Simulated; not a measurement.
# LaSb: what the settings do to the optical spectrum, part 2 of 2

Settings are changed, step by step, from a base run on LaSb.

DFT, PBE, plane-wave PAW, default files, scalar-relativistic, independent-particle optical response without local fields.

So far. Step 3 (Denser mesh, 15×15×15): The conductivity's main peak above 1 eV stays at 20.2 eV, the Drude plasma energy along the first axis stays at 1.72 eV and the centre of weight of the strongest loss peak stays at 22.6 eV, at about the same cost. Step 4 (Cutoff, 300 eV): The conductivity's main peak above 1 eV stays at 20.2 eV, the Drude plasma energy along the first axis goes from 1.72 to 1.73 eV and the centre of weight of the strongest loss peak stays at 22.6 eV, in 76 % of the base run's time.

### Step 6. Electronic temperature (continued)

The Im ε has structure finer than the step of the table below, so its rows give means over 2 eV, whole bins alone (the curve runs from 0.3 to 30 eV). Peaks (eV: height): base run 3.2: 13.2, 4.7: 11.5, 20.2: 2.93; electronic temperature 3.2: 13.3, 4.7: 11.5, 20.2: 2.93.

The runs together. Table of Im ε by photon energy; means over each step:

```tsv
photon energy (eV)	base run	electronic temperature
2	12.0	12.1
4	10.8	10.8
6	6.67	6.67
8	1.58	1.58
10	1.39	1.39
12	0.871	0.871
14	0.283	0.283
16	0.248	0.249
18	1.05	1.04
20	2.12	2.12
22	0.556	0.556
24	0.354	0.354
26	0.271	0.271
28	0.152	0.152
```

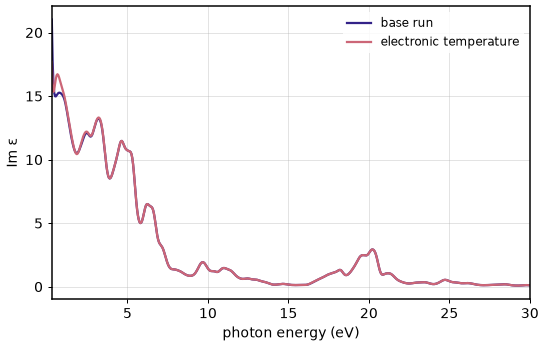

Im ε against photon energy.

The conductivity's main peak above 1 eV stays at 20.2 eV, the Drude plasma energy along the first axis goes from 1.72 to 1.53 eV and the centre of weight of the strongest loss peak stays at 22.6 eV, at about the same cost.

### Step 7. Line shape, Fermi-Dirac derivative

The broadening is typed; it stands in for lifetimes and for the finite mesh, and it sets peak heights.

Contents of input.yaml:

```yaml
crystal:
  lattice:
    - [0.0, 3.245, 3.245]
    - [3.245, 0.0, 3.245]
    - [3.245, 3.245, 0.0]
  atoms:
    - { symbol: La, position: [0.0, 0.0, 0.0] }
    - { symbol: Sb, position: [0.5, 0.5, 0.5] }
kpoints:
  mp_grid: { grid: [8, 8, 8] }
scf:
  occupations: { method: fermi_dirac, width: 0.1 }
hamiltonian:
  xc: pbe
  pseudopotentials: { kind: paw }
output:
  optics:
    e_range: [0, 30]
    de: 0.05
    sigma: 0.05
    scheme: fermi_dirac
    drude_damping: 0.1
    nscf_kmesh: { grid: [11, 11, 11] }
    bands: auto
```

Command:

```console
$ dft run input.yaml --threads 2 --pin off --max-ram 5120MiB --backend cpu --events-out ev --progress --plain --runs-dir out
```

Numbers of over 12 decimals in the logs are rounded to 6 here.

The program printed:

```text
[...]
Crystal: 2 atoms, lattice volume = 68.340 Å³
Basis set: ecut = 420 eV, 1363 PW (Γ)
Bands: 17, of which v1, the nominal top of the filled ones, is band 13 counted from 1 (12 counted from 0)
[...]
k-points: 29 of 512
[...]
SCF 1 converged in 9 iterations: F = -12737.131918 eV  dr2 = 1.25e-12
[...]
SCF converged after 9 iterations
Free energy (F): -12737.131918 eV
[...]
Fermi energy:    9.661851 eV
[...]
(head of the table of spectra)
# intraband_term = drude
# n_periodic_directions = 3
[...]
# eps1_interband_at_0_completed(xx yy zz) = 45.388662 45.388662 45.388662
# k_sum = mesh_cells
# eps2_relative_error = 0.0013
# drude_weight_relative_error = 0.0013
# eps1_interband_at_0_relative_error = 0.0037
# f_sum_interband_n_eff(xx yy zz) = 23.770607 23.770607 23.770607
# f_sum_interband_n_eff_momentum_only(xx yy zz) = 15.759167 15.759167 15.759167
# fermi_ev = 9.689398
# fermi_mp_grid = 11 11 11
# fermi_mp_shift = 0 0 0
# occupation_method = fermi_dirac
# smearing_width_ev = 1e-1
# drude_damping_ev = 1e-1
[...]
# drude_plasma_energy_ev(xx yy zz) = 1.715748 1.715748 1.715748
# f_sum_intraband_n_eff(xx yy zz) = 0.145904 0.145904 0.145904
# f_sum_n_eff(xx yy zz) = 23.916511 23.916511 23.916511 of n_electrons = 26.000000
```

Elapsed: 1.8 min, on 2 threads of Intel Xeon 6975P-C (Granite Rapids), shared host; peak memory 1.3 GiB; 3.4 min of CPU time.

Numbers from this step:

```
main peak of the optical conductivity above 1 eV, first axis : 20.20 eV
centre of weight of the strongest loss peak in the window    : 22.56 eV
Drude plasma energy, first axis                              : 1.716 eV
bands summed                                                 : 66
spectra valid up to                                          : 32.91 eV
program's estimate of the k-sum error in Im epsilon          : 0.13 %
electrons in the f-sum                                       : 23.92
```

The Im ε has structure finer than the step of the table below, so its rows give means over 2 eV, whole bins alone (the curve runs from 0.3 to 30 eV). Peaks (eV: height): base run 3.2: 13.2, 4.7: 11.5, 20.2: 2.93; line shape, Fermi-Dirac derivative 3.2: 13.4, 4.7: 12.0, 6.2: 6.85, 20.2: 3.06.

The runs together. Im ε against photon energy; means over each step:

```tsv
photon energy (eV)	base run	line shape, Fermi-Dirac derivative
2	12.0	12.0
4	10.8	10.8
6	6.67	6.67
8	1.58	1.58
10	1.39	1.39
12	0.871	0.871
14	0.283	0.283
16	0.248	0.246
18	1.05	1.04
20	2.12	2.12
22	0.556	0.558
24	0.354	0.356
26	0.271	0.269
28	0.152	0.152
```

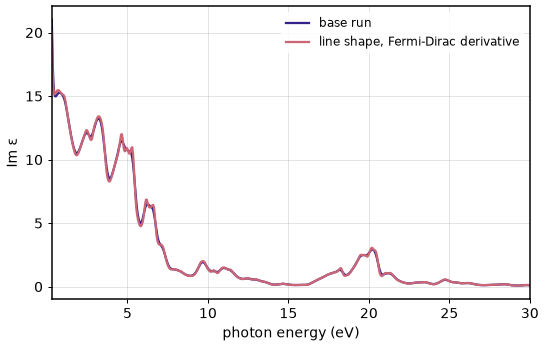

Im ε, plotted against photon energy.

The conductivity's main peak above 1 eV stays at 20.2 eV, the Drude plasma energy along the first axis stays at 1.72 eV and the centre of weight of the strongest loss peak stays at 22.6 eV, at about the same cost.

### Step 8. Cost and result

Missteps, static runs and runs along another axis are left out of this table.

Times are for 2 threads of Intel Xeon 6975P-C (Granite Rapids), shared host. The series side by side:

```tsv
no.	run	Drude plasma energy, first axis (eV)	main peak of the optical conductivity above 1 eV, first axis (eV)	centre of weight of the strongest loss peak in the window (eV)	time	memory (GiB)
1	spectrum	1.716	20.23	22.58	1.8 min	1.3
2	denser mesh, 15×15×15	1.716	20.23	22.58	97 s	1.5
3	cutoff, 300 eV	1.734	20.23	22.58	82 s	1.2
4	electronic temperature	1.532	20.23	22.58	92 s	1.3
5	line shape, Fermi-Dirac derivative	1.716	20.20	22.56	1.8 min	1.3
```

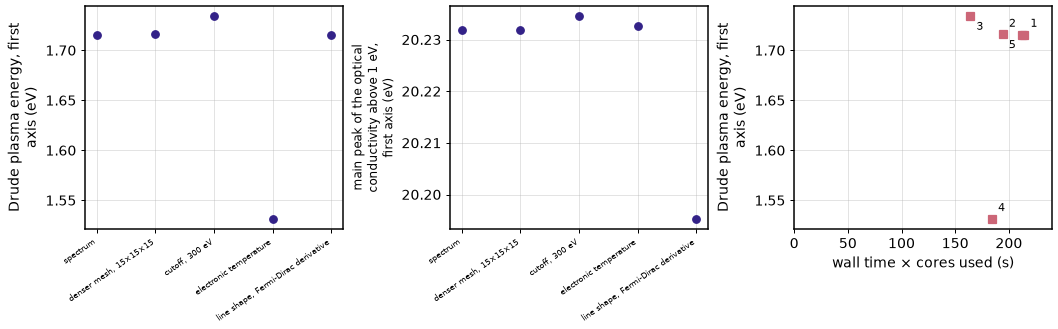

The series as plots; the last panel sets the first result against cost, with the runs numbered as in the table.

### Step 9. Summary of results

```json
{"main peak of the optical conductivity above 1 eV, first axis": "20.2 eV", "Drude plasma energy, first axis": "1.72 eV", "centre of weight of the strongest loss peak in the window, first axis": "22.6 eV"}
```

The Drude plasma energy along the first axis, missteps apart, moves most in “electronic temperature” (-11 %) and “cutoff, 300 eV” (+1 %). It changes by under 1 % in “denser mesh, 15×15×15” and “line shape, Fermi-Dirac derivative”. Along x the bare Drude plasma energy is 1.7 eV; Re ε first rises through zero at 0.32 eV, far lower, because interband transitions screen the carriers. Im ε is 20 there, so the loss peak at that energy is weak. Across the runs of step 8 the Drude plasma energy, first axis runs from 1.53 eV (electronic temperature) to 1.73 eV (cutoff, 300 eV). In the base run ε includes the program's bounded estimate of what the bands above those summed add. The carriers' damping of 0.1 eV is typed, not computed; at 0.8 eV the carriers give 4 % of Im ε along the first axis; the rest comes from the sum over bands, which at low energy also holds close bands and the noise of the mesh. Spin-orbit coupling is left out although heavy atoms are present. The Fermi-Dirac width of 0.1 eV acts as an electron temperature of 1200 K in the carriers' term.

[Logs are printed without paths, hosts, clocks, repeated set-up lines and the standing remarks that a program may print on its own settings, such as how far it seeks lower states.]

[Hosts, paths, dates, database ids (printed as entryN), source tags and the programs' standing remarks are cut or masked in the printed files.]
